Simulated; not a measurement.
## TiAl: 7 runs along one coordinate

System: TiAl (2 atoms in the cell).
Method: DFT LDA, scalar-relativistic, plane waves, PAW, no spin polarisation.

The 7 runs differ only in the geometry, by an even scaling of the cell at fixed fractional positions. The structure derives from a Materials Project entry.

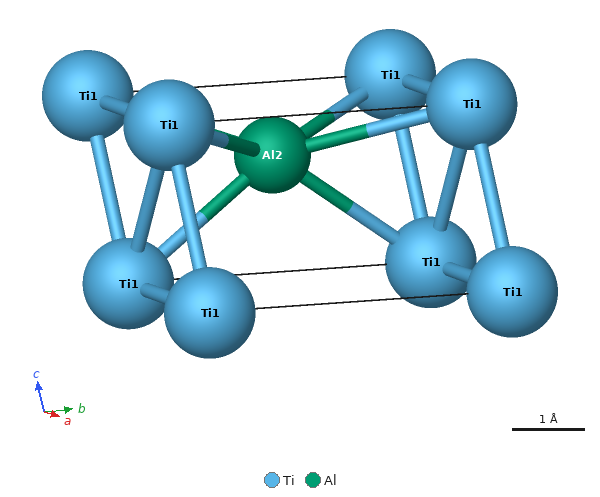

Figure 1. The structure of run 4 (ball-and-stick view of the cell of the calculation, set on other vectors, seen slightly off an axis; atoms are numbered from 1 in the order of the input).

## Input of run 4
```yaml
crystal:
  lattice:
    - [2.8119099887, 0.0, 0.0]
    - [-1.4059549943, 2.4351854834, 0.0]
    - [0.0, 0.0, 4.5908878731]
  atoms:
    - { symbol: Ti, position: [0.0320737004, 0.0, 0.0] }
    - { symbol: Al, position: [0.2764325077, 0.6666666667, 0.5] }
basis:
  ecutwfc: 520.0
kpoints:
  mp_grid: { grid: [18, 18, 10] }
hamiltonian:
  xc: lda
scf:
  occupations: { method: gaussian, width: 0.15 }
output:
  forces: true
  stress: true
  eigenvalues: true
```

Command:
```bash
dft run input.yaml --threads 1 --pin off --max-ram 2048MiB --backend cpu --events-out ev --progress --plain --runs-dir out
```

Lattice vectors (Å) and fractional positions of run 4:
```
   2.811910    0.000000    0.000000
  -1.405955    2.435185    0.000000
   0.000000    0.000000    4.590888
Ti  0.032074  0.000000  0.000000
Al  0.276433  0.666667  0.500000
```

Run 3 differs from it as follows:
```diff
-    - [2.8119099887, 0.0, 0.0]
-    - [-1.4059549943, 2.4351854834, 0.0]
-    - [0.0, 0.0, 4.5908878731]
+    - [2.7885711358, 0.0, 0.0]
+    - [-1.3942855679, 2.4149734439, 0.0]
+    - [0.0, 0.0, 4.5527835038]
```

## Results, with one run withheld

```csv
run,volume per atom (Å³),"free energy per atom, from the lowest run given (meV)",pressure (GPa)
1,14.568,39.20,10.93
2,14.944,18.10,7.16
3,15.330,?,?
4,15.718,0.00,0.59
5,16.113,2.07,−2.21
6,16.519,10.97,−4.76
7,16.927,26.04,−7.03
```

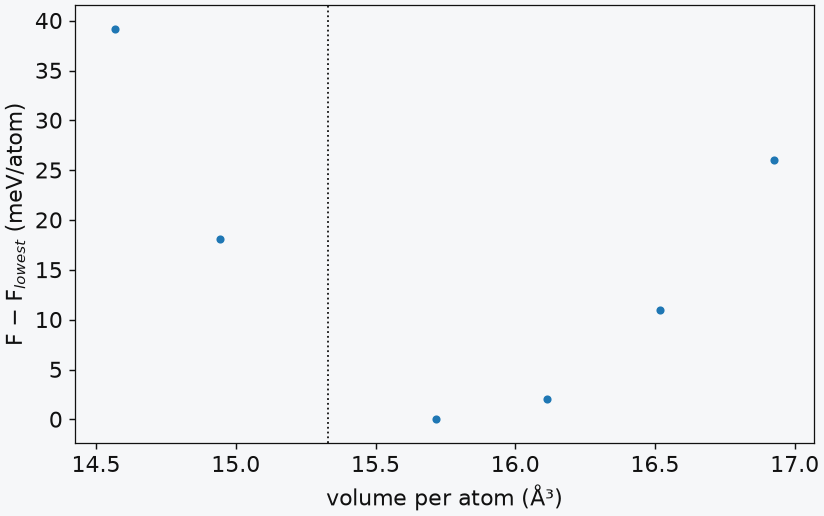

Figure 2. Free energy per atom of the runs given; the dotted line marks run 3.

What should run 3 give?

A cubic polynomial in V^(−2/3) (the Birch–Murnaghan form), fitted to the 6 runs given, misses them by at most 0.01 meV per atom. With x = V^(−2/3) − 0.15908 Å⁻², it reads F = −0.10319 + 255.38 x + 5.0948e+05 x² − 4.5775e+05 x³ (meV per atom). At run 3 it gives 5.12 meV per atom, and the run itself gives 5.11. The slope of the fit gives a pressure −dF/dV of 3.69 GPa there, and the run prints 3.69 GPa. The fit has its minimum at 15.798 Å³ per atom, where V d²F/dV² gives 116 GPa. Cell shape and fractional positions are held, so this is the stiffness under even scaling; the relaxed bulk modulus wasn't computed.

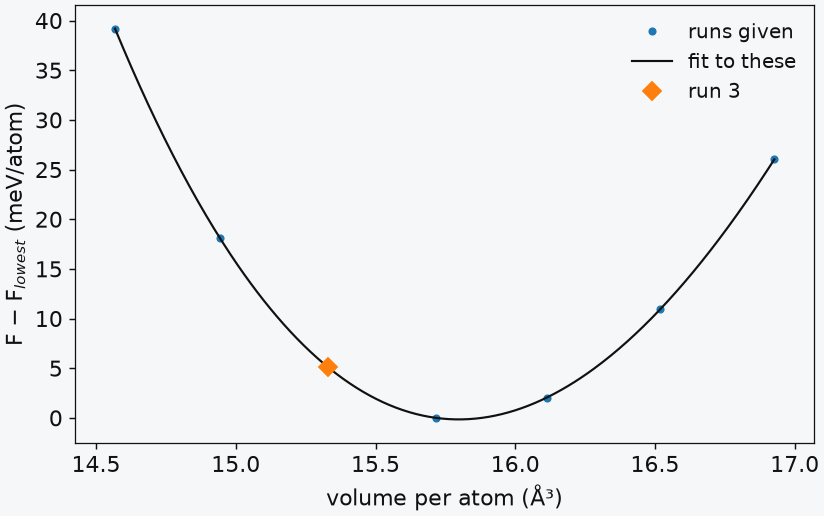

Figure 3. The fit and the withheld run.

## Output, shortened to warnings, some set-up lines, iterations and results (run 3)
```
Basis set: ecut = 520 eV, 833 PW (Γ)
Symmetry: 2 space group operations
k-points: 984 of 3240 (time reversal used)
Initial density: superposition of atomic densities (neutral atoms: chi_scale 0, normalization atom), corrected by the library's trained network
[...]
SCF iter   1: F=—  HF=-2963.634095 eV  |F-HF|=—  |Δ(HF+E_count)|=         —  Δρ=8.54e-3  dr2=2.77e-2  ethr=1.77e-3  ⟨swp⟩=5.0  Hψ=59788  notcnv=0
SCF iter   2: F=—  HF=-2963.630905 eV  |F-HF|=—  |Δ(HF+E_count)|=   3.19e-3  Δρ=5.36e-3  dr2=1.41e-2  ethr=1.85e-4  ⟨swp⟩=1.0  Hψ=19680  notcnv=0
SCF iter   3: F=—  HF=-2963.628372 eV  |F-HF|=—  |Δ(HF+E_count)|=   2.53e-3  Δρ=1.01e-3  dr2=6.01e-4  ethr=9.38e-5  ⟨swp⟩=2.0  Hψ=13985  notcnv=0
SCF iter   4: F=—  HF=-2963.628212 eV  |F-HF|=—  |Δ(HF+E_count)|=   1.59e-4  Δρ=2.58e-4  dr2=1.65e-5  ethr=4.01e-6  ⟨swp⟩=2.3  Hψ=16271  notcnv=0
SCF iter   5: F=—  HF=-2963.628210 eV  |F-HF|=—  |Δ(HF+E_count)|=   2.61e-6  Δρ=4.45e-5  dr2=3.98e-7  ethr=1.10e-7  ⟨swp⟩=2.4  Hψ=18731  notcnv=0
SCF iter   6: F=-2963.628210 eV  HF=-2963.628210 eV  |F-HF|=8.17e-10  |Δ(HF+E_count)|=   9.51e-9  Δρ=5.52e-6  dr2=5.73e-9  ethr=6.67e-10  ⟨swp⟩=5.2  Hψ=47209  notcnv=0
SCF 1 converged in 6 iterations: F = -2963.628210 eV  dr2 = 5.73e-9
SCF converged after 6 iterations
Free energy (F): -2963.628210 eV
Harris-Foulkes:  -2963.628210 eV  (|F-HF|=8.17e-10)
Internal energy: -2963.602137 eV  (E = F + TS)
E sigma→0 (E₀):  -2963.615173 eV
Entropy (-TS):   -0.026073 eV (-13.036 meV/atom)
Fermi energy:    11.300840 eV
--- Per-component energies (eV) ---
  E_band       = -153.518020
  E_kinetic    = 298.957079
  E_local      = -1124.312510  (includes V_loc(G=0)·N_el)
  E_nonlocal   = 23.759487
  E_hartree    = 488.657186
  E_xc         = -137.392016
  E_vxc        = -152.713723  (∫ρ·V_xc dr)
  E_paw        = -1442.973498  (= ΣΔE_a)
  E_vpaw       = -176.523545  (= ΣTr[D̂ρ^β])
  E_aug_tail   = 0.000052  (compensation charges beyond the density's cutoff)
  E_ewald      = -1070.679585
  E_core_change = 0.381667  (= ΣΔE_core)
  E_smearing   = -0.026073  (= −TS)
  E_closure    = 0.000000  (closes the sum)
  Σ components = -2963.628210   (vs F -2963.628210, Δ=0.00e0)
--- Forces (eV/Å), atoms counted from 1 ---
  atom   1  Ti    -0.53912201     0.17054089     0.00000000
  atom   2  Al     0.53914605    -0.17054943     0.00000000
  max |Σ_I F_I| component: 2.40e-5 eV/Å
--- Stress (GPa, compression-positive) ---
        2.453404      -4.521510       0.000000
       -4.521510       3.246378       0.000000
        0.000000       0.000000       5.368755
  P = ⅓ Tr σ = 3.6895 GPa (36.895 kbar)
```

Cost: 7 timed runs behind this (LDA single point; inputs of 2 atoms) took 18 to 21 s of wall time each (median 19 s), on one thread of Intel Xeon 6975P-C (Granite Rapids). The hosts were shared, so the times are rough. The program was a development build.
